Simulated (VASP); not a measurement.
# Which magnetic order does GaCo take?, part 3 of 5

Is GaCo a ferromagnet or an antiferromagnet at this level? The start is a cell from a database of measured crystal structures.

VASP 6.6.1, plane waves and PAW; the level of theory is named at each step.

Still holding for the runs below: The magnetic state follows from one typed start and may not be the lowest. The k-mesh is coarse for a metal.

So far, largest spin moment in the PAW sphere (μB): step 2 (relax in the ferromagnetic state) 0.316. The relaxed cell has a = 2.826 Å (conventional setting).

## 3. Magnetic order, start order fm, signs ++++++++

This step: SCAN, spin-polarised, from parallel moments; plane waves and PAW (Ga, Co) (VASP 6.6.1).

Each run starts from other signs of the moments at the same geometry and cutoff; gentle mixing helps it keep them. Any wave vector in a name is a fraction of the reciprocal vectors of the first cell as typed.

File INCAR:

```
SYSTEM = GaCo
PREC = Accurate
ENCUT = 350
EDIFF = 1E-06
NELM = 150
ISMEAR = 1
SIGMA = 0.05
LREAL = .FALSE.
ALGO = Normal
METAGGA = SCAN
LASPH = .TRUE.
NBANDS = 76
ISPIN = 2
MAGMOM = 0 0 0 0 0 0 0 0 2 2 2 2 2 2 2 2
LMAXMIX = 4
LORBIT = 11
LWAVE = .FALSE.
LCHARG = .TRUE.
KPAR = 2
AMIX = 0.2
BMIX = 1E-04
AMIX_MAG = 0.8
BMIX_MAG = 1E-04
```

File POSCAR:

```
GaCo
1.0
    5.6527840663      0.0000000000      0.0000000000
    0.0000000000      5.6527840663      0.0000000000
    0.0000000000      0.0000000000      5.6527840663
Ga Co
8 8
Direct
    0.2500000000      0.2500000000      0.2500000000
    0.2500000000      0.2500000000      0.7500000000
    0.2500000000      0.7500000000      0.2500000000
    0.2500000000      0.7500000000      0.7500000000
    0.7500000000      0.2500000000      0.2500000000
    0.7500000000      0.2500000000      0.7500000000
    0.7500000000      0.7500000000      0.2500000000
    0.7500000000      0.7500000000      0.7500000000
    0.0000000000      0.0000000000      0.0000000000
    0.0000000000      0.0000000000      0.5000000000
    0.0000000000      0.5000000000      0.0000000000
    0.0000000000      0.5000000000      0.5000000000
    0.5000000000      0.0000000000      0.0000000000
    0.5000000000      0.0000000000      0.5000000000
    0.5000000000      0.5000000000      0.0000000000
    0.5000000000      0.5000000000      0.5000000000
```

File KPOINTS:

```
Automatic mesh
0
Gamma
3 3 3
0 0 0
```

The projector-augmented-wave data sets are Ga and Co (PBE family, release 64).

Started as:

```
mpirun -np 2 vasp_std
```

The log of the run:

```text
[banner, memory and clock lines left out]
running    2 mpi-ranks, on    1 nodes
 distrk:  each k-point on    1 cores,    2 groups
 distr:  one band on    1 cores,    1 groups

 POSCAR found type information on POSCAR GaCo
 POSCAR found :  2 types and      16 ions
 [... a notice as in an earlier step ...]

 LDA part: xc-table for (None), standard interpolation
 POSCAR, INCAR and KPOINTS ok, starting setup
 FFT: planning ... GRIDC
 FFT: planning ... GRID_SOFT
 FFT: planning ... GRID
 WAVECAR not read
 entering main loop
       N       E                     dE             d eps       ncg     rms          rms(c)
DAV:   1     0.446187090392E+03    0.44619E+03   -0.30471E+04  1216   0.110E+03
DAV:   2    -0.224284545173E+03   -0.67047E+03   -0.62676E+03  1220   0.294E+02
DAV:   3    -0.284694584585E+03   -0.60410E+02   -0.54883E+02  1332   0.107E+02
DAV:   4    -0.286481623809E+03   -0.17870E+01   -0.17633E+01  1380   0.195E+01
DAV:   5    -0.286538022984E+03   -0.56399E-01   -0.56371E-01  1764   0.246E+00    0.353E+01
DAV:   6    -0.272260444280E+03    0.14278E+02   -0.63707E+01  1476   0.731E+01    0.212E+01
DAV:   7    -0.272096535205E+03    0.16391E+00   -0.60351E+00  1548   0.231E+01    0.135E+01
DAV:   8    -0.272686353134E+03   -0.58982E+00   -0.12850E+00  1616   0.713E+00    0.639E+00
DAV:   9    -0.272602281258E+03    0.84072E-01   -0.28256E-01  1516   0.411E+00    0.382E+00
DAV:  10    -0.272704799873E+03   -0.10252E+00   -0.14035E-01  1532   0.236E+00    0.179E+00
DAV:  11    -0.272745739745E+03   -0.40940E-01   -0.39885E-02  1408   0.139E+00    0.666E-01
DAV:  12    -0.272752517108E+03   -0.67774E-02   -0.21806E-02  1512   0.768E-01    0.524E-01
DAV:  13    -0.272753011004E+03   -0.49390E-03   -0.16370E-03  1328   0.239E-01    0.338E-01
DAV:  14    -0.272754247632E+03   -0.12366E-02   -0.61134E-04  1628   0.179E-01    0.719E-02
DAV:  15    -0.272755142882E+03   -0.89525E-03   -0.39962E-04  1616   0.984E-02    0.221E-02
DAV:  16    -0.272755229246E+03   -0.86364E-04   -0.39102E-05  1472   0.315E-02    0.938E-03
DAV:  17    -0.272755340350E+03   -0.11110E-03   -0.33175E-06  1168   0.102E-02    0.942E-03
DAV:  18    -0.272755279271E+03    0.61079E-04   -0.14598E-06   996   0.726E-03    0.382E-03
DAV:  19    -0.272755284883E+03   -0.56120E-05   -0.34993E-07   716   0.420E-03    0.141E-03
DAV:  20    -0.272755264988E+03    0.19894E-04   -0.11083E-07   716   0.235E-03    0.410E-04
DAV:  21    -0.272755263580E+03    0.14081E-05   -0.30374E-08   716   0.933E-04    0.234E-04
DAV:  22    -0.272755261500E+03    0.20798E-05   -0.95808E-09   716   0.537E-04    0.156E-04
DAV:  23    -0.272755261297E+03    0.20379E-06   -0.49645E-09   708   0.394E-04
   1 F= -.27275526E+03 E0= -.27275357E+03  d E =-.506693E-02  mag=     2.0000
```

Elapsed: 2.3 min, on 2 MPI ranks of AMD EPYC 9R45, shared host; peak memory 0.49 GiB; 4.5 min of CPU time.

Parts of OUTCAR (step 3):

```text
  LATTYP: Found a simple cubic cell.
 ALAT       =     5.6527840663

The static configuration has the point symmetry O_h .

 Found      4 irreducible k-points:

   k-points           NKPTS =      4   k-points in BZ     NKDIM =      4   number of bands    NBANDS=     76

   ENCUT  =  350.0 eV  25.72 Ry    5.07 a.u.   8.62  8.62  8.62*2*pi/ulx,y,z

   NELECT =      96.0000    total number of electrons

 E-fermi :   7.7523

 spin component 1
 k-point     1 :       0.0000    0.0000    0.0000
  band No.  band energies     occupation
    ...
     49       7.3225      1.00000
     50       7.3231      1.00000
     51       7.7168      0.96350
     52       7.7172      0.96050
     53       7.7172      0.96043
     54       9.5648      0.00000
     55      10.5349      0.00000
     56      10.5350      0.00000
     57      10.5350      0.00000
     58      11.3699      0.00000
    ...

 k-point     2 :       0.3333    0.0000    0.0000
  band No.  band energies     occupation
    ...
     48       7.3137      1.00000
     49       7.5346      1.00000
     50       7.5350      1.00000
     51       7.6931      1.03519
     52       7.6936      1.03505
     53       8.0745     -0.00000
     54       9.4549      0.00000
     55       9.4549      0.00000
     56      10.0398      0.00000
     57      10.4354      0.00000
    ...

 k-point     3 :       0.3333    0.3333    0.0000
  band No.  band energies     occupation
    ...
     43       6.7472      1.00000
     44       6.7472      1.00000
     45       6.7631      1.00000
     46       7.0014      1.00000
     47       7.0014      1.00000
     48       7.7547      0.46050
     49       7.7736      0.17369
     50       7.7736      0.17366
     51       8.1613     -0.00000
     52       8.3086     -0.00000
    ...

 k-point     4 :       0.3333    0.3333    0.3333
  band No.  band energies     occupation
    ...
     45       6.4973      1.00000
     46       6.4975      1.00000
     47       6.4975      1.00000
     48       6.7087      1.00000
     49       8.7241     -0.00000
     50       8.7243     -0.00000
     51       8.7243     -0.00000
     52       8.9428      0.00000
     53       8.9428      0.00000
     54       8.9430      0.00000
    ...

  Total       -0.0270489     -0.0270489     -0.0270489      0.0000000      0.0000000      0.0000000
  in kB       -0.2399234     -0.2399234     -0.2399234      0.0000000      0.0000000      0.0000000
  external PRESSURE =      -0.2399234 kB  Pullay stress =       0.0000000 kB

  energy-cutoff  :      350.00
  volume of cell :      180.63
      direct lattice vectors                 reciprocal lattice vectors
     5.652784066  0.000000000  0.000000000     0.176903980  0.000000000  0.000000000
     0.000000000  5.652784066  0.000000000     0.000000000  0.176903980  0.000000000
     0.000000000  0.000000000  5.652784066     0.000000000  0.000000000  0.176903980

 POSITION                                       TOTAL-FORCE (eV/Angst)
 -----------------------------------------------------------------------------------
      1.41320      1.41320      1.41320         0.000000     -0.000000     -0.000000
      1.41320      1.41320      4.23959        -0.000000      0.000000      0.000000
      1.41320      4.23959      1.41320         0.000000     -0.000000     -0.000000
      1.41320      4.23959      4.23959         0.000000      0.000000      0.000000
      4.23959      1.41320      1.41320         0.000000      0.000000     -0.000000
      4.23959      1.41320      4.23959         0.000000     -0.000000      0.000000
      4.23959      4.23959      1.41320         0.000000      0.000000     -0.000000
      4.23959      4.23959      4.23959         0.000000      0.000000      0.000000
      0.00000      0.00000      0.00000        -0.000000     -0.000000      0.000000
      0.00000      0.00000      2.82639        -0.000000     -0.000000      0.000000
      0.00000      2.82639      0.00000         0.000000      0.000000     -0.000000
      0.00000      2.82639      2.82639        -0.000000      0.000000     -0.000000
      2.82639      0.00000      0.00000         0.000000     -0.000000     -0.000000
      2.82639      0.00000      2.82639        -0.000000      0.000000     -0.000000
      2.82639      2.82639      0.00000        -0.000000      0.000000     -0.000000
      2.82639      2.82639      2.82639        -0.000000     -0.000000      0.000000
 -----------------------------------------------------------------------------------
    total drift:                                0.000000      0.000000      0.000000

  FREE ENERGIE OF THE ION-ELECTRON SYSTEM (eV)
  ---------------------------------------------------
  free  energy   TOTEN  =      -272.7552612967 eV

  energy  without entropy=     -272.7501943617  energy(sigma->0) =     -272.75357232

 total charge
# of ion       s       p       d       tot
------------------------------------------
    1        1.073   1.481   0.278   2.832
    2        1.073   1.481   0.278   2.832
    3        1.073   1.481   0.278   2.832
    4        1.073   1.481   0.278   2.832
    5        1.073   1.481   0.278   2.832
    6        1.073   1.481   0.278   2.832
    7        1.073   1.481   0.278   2.832
    8        1.073   1.481   0.278   2.832
    9        0.419   0.519   7.506   8.444
   10        0.419   0.519   7.506   8.444
   11        0.419   0.519   7.506   8.444
   12        0.419   0.519   7.506   8.444
   13        0.419   0.519   7.506   8.444
   14        0.419   0.519   7.506   8.444
   15        0.419   0.519   7.506   8.444
   16        0.419   0.519   7.506   8.444
--------------------------------------------------
tot         11.932  16.005  62.273  90.209

[... 4 parts as in an earlier step ...]

[... 6 further parts left out ...]
```

This step gave:

| Item | Value |
| --- | --- |
| electronic steps | 23 |
| free energy (TOTEN) | -272.7553 eV |
| energy at zero smearing | -272.7536 eV |
| Fermi energy | 7.752 eV |

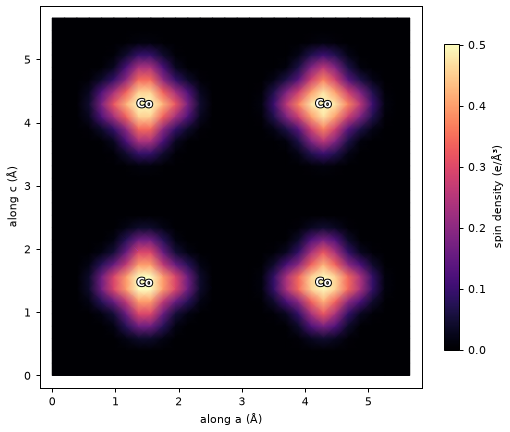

Spin density in the ac plane at fractional y = 0.000, with atoms of Co within 0.2 Å of it. The map starts off the cell's origin, so that atoms lie inside it.

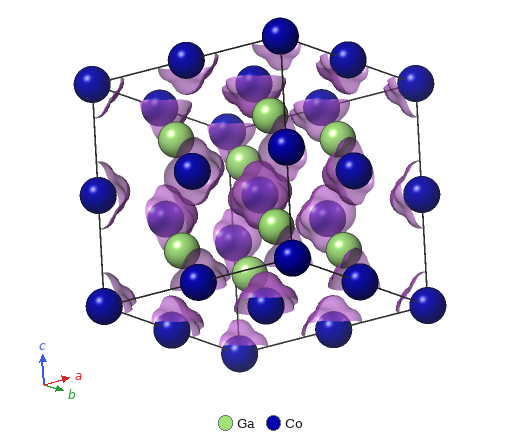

Surface of spin density = 0.056 e/Å³, which holds about 70 % of the integral of its size.

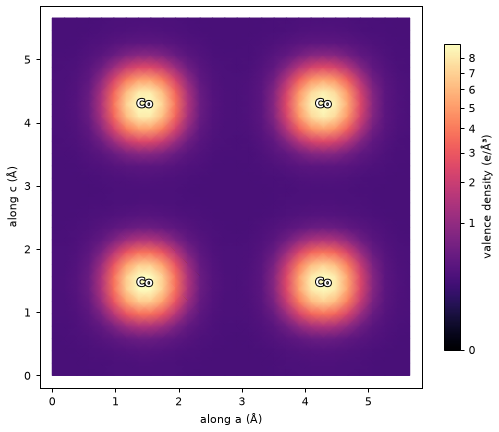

Valence density in the ac plane at fractional y = 0.000, with atoms of Co within 0.2 Å of it. It is the smooth field of the valence electrons, not physical close to the nuclei. The map starts off the cell's origin, so that atoms lie inside it. The colour scale is stretched toward low values.

The largest moment at the end is 0.32 μB, and the moments of the cell sum to 2.00 μB.

[end of part 3 of 5]

[Lines on the potential files, build, host, timing and source positions are cut from VASP's logs without a mark.]

[Logs are printed without paths, hosts, clocks, repeated set-up lines and the standing remarks that a program may print on its own settings, such as how far it seeks lower states.]

[Hosts, paths, dates, database ids (printed as entryN), source tags and the programs' standing remarks are cut or masked in the printed files.]

[Runs that stopped without an error message from VASP are left out.]

[In band tables of VASP the shares of atoms and orbitals are scaled to a sum of 1 inside the atoms' spheres.]
